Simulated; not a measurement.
**Li2In (Cmcm): comparison of functionals at one structure in Python**

How far apart do the functionals lie for Li2In (Cmcm) at one structure? Wanted for Li2In (Cmcm): a comparison of functionals at one structure.

All numbers are computed with an electronic-structure code, driven from Python. The levels of theory stand in the script.

## 1. Starting point

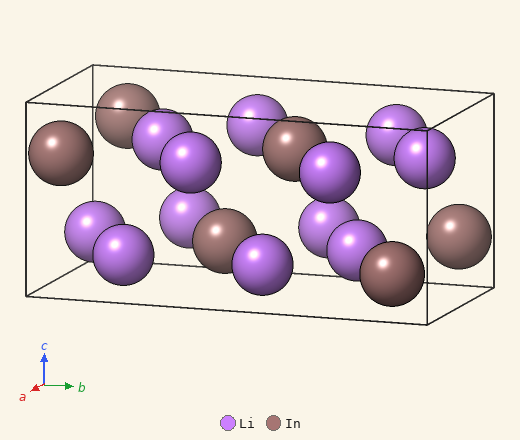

The structure that the script starts from, seen slightly off an axis (lithium purple, indium brown). The cell is the conventional one. Atoms on cell faces are repeated.

The script holds or builds the structure itself.

## 2. Script

Input file run_xc.py:

```python
# -*- coding: utf-8 -*-
"""Functional comparison for Li2In (totals differ with the potentials too)."""

import warnings

import dft
import pandas as pd


def main():
    warnings.simplefilter("ignore", dft.DeckWarning)

    lattice = dft.Lattice.of(
        [2.346636, -5.029843, 0.0],
        [2.346636, 5.029843, 0.0],
        [0.0, 0.0, 4.679514],
    )
    sites = [
        ("Li", [0.242645, 0.757355, 0.75]),
        ("Li", [0.757355, 0.242645, 0.25]),
        ("Li", [0.589452, 0.410548, 0.75]),
        ("Li", [0.410548, 0.589452, 0.25]),
        ("In", [0.91269, 0.08731, 0.75]),
        ("In", [0.08731, 0.91269, 0.25]),
    ]
    crystal = dft.Crystal(lattice=lattice)
    for symbol, position in sites:
        crystal = crystal.atom(symbol, position)

    model = (
        crystal.calculation()
        .basis(21 * dft.Ha)
        .kpoints(6, center="gamma")
        .occupations("fermi_dirac", width=0.1)
        .stress()
    )

    rows = []
    for value in ["pbesol", "lda", "blyp"]:
        rep = model.functional(value).run(threads=1).report
        rows.append((value, rep["free_energy_ev"] / len(rep["lattice"]["sites"]), rep["n_iterations"], sum(rep["stress_gpa"][i][i] for i in range(3)) / 3, rep["n_kpoints"]))

    table = pd.DataFrame(rows, columns=["functional", "F/atom (eV)", "iterations", "P (GPa)", "k-points"])
    print(table.round(5).to_string(index=False))


if __name__ == "__main__":
    main()
```

## 3. The input behind the calls

The engine receives this input (first run):

```yaml
crystal:
  lattice:
    - [2.346636, -5.029843, 0.0]
    - [2.346636, 5.029843, 0.0]
    - [0.0, 0.0, 4.679514]
  atoms:
    - { symbol: Li, position: [0.242645, 0.757355, 0.75] }
    - { symbol: Li, position: [0.757355, 0.242645, 0.25] }
    - { symbol: Li, position: [0.589452, 0.410548, 0.75] }
    - { symbol: Li, position: [0.410548, 0.589452, 0.25] }
    - { symbol: In, position: [0.91269, 0.08731, 0.75] }
    - { symbol: In, position: [0.08731, 0.91269, 0.25] }
basis:
  ecutwfc: 571.4391111657479
kpoints:
  mp_grid:
    grid: [6, 6, 6]
    shift: [0.0, 0.0, 0.0]
hamiltonian:
  xc: pbesol
scf:
  occupations:
    method: fermi_dirac
    width: 0.1
output:
  stress: true
```

## 4. Launch

Run with:

```sh
> python run_xc.py
```

What it wrote:

```text
functional  F/atom (eV)  iterations  P (GPa)  k-points
    pbesol  -1977.45570           6 -0.57798        52
       lda  -1953.83784           6 -2.32135        52
      blyp  -2008.22177           7  1.77313        52
```

Run time: 18 s. Hardware: 1 thread of Intel Xeon 6975P-C (Granite Rapids), shared host; peak memory 0.64 GiB.

## 5. What changed from run to run

The engine's inputs for the other runs:

Run 2, against run 1:

```diff
@@ -20 +20 @@
-  xc: pbesol
+  xc: lda
```

Run 3, against run 1:

```diff
@@ -20 +20 @@
-  xc: pbesol
+  xc: blyp
```

## 6. What each run gave

From the records of these 3 runs:

```csv
run,functional,energy (eV/atom),pressure (GPa),SCF cycles,CPU time (s)
1,pbesol,-1977.4557,-0.58,6,5.4
2,lda,-1953.8378,-2.32,6,5.4
3,blyp,-2008.2218,1.77,7,5.9
```

Energies are free energies F = E - TS of the smeared occupations. Totals hang on method, basis and potentials, so only like runs compare.

## 7. Results

| quantity | value |
| --- | --- |
| runs compared | 3 |
| pressure at this cell | -2.3 (lda) to 1.8 GPa (blyp) |

What this shows: From lowest to highest: LDA (-2.3 GPa), PBEsol (-0.6 GPa) and BLYP (1.8 GPa). At a fixed cell a lower pressure usually means a smaller equilibrium volume, so LDA prefers the smallest cell and BLYP the largest. For a metal this k-point mesh is coarse: on a finer one energies can move by several to tens of meV an atom and pressures by half a GPa or more, differences at one mesh by less. Pressure is positive in compression. This cell is a computed structure, which may not be the phase found in nature. Total energies of different functionals can't be compared; pressures, moments and gaps at this one structure can.
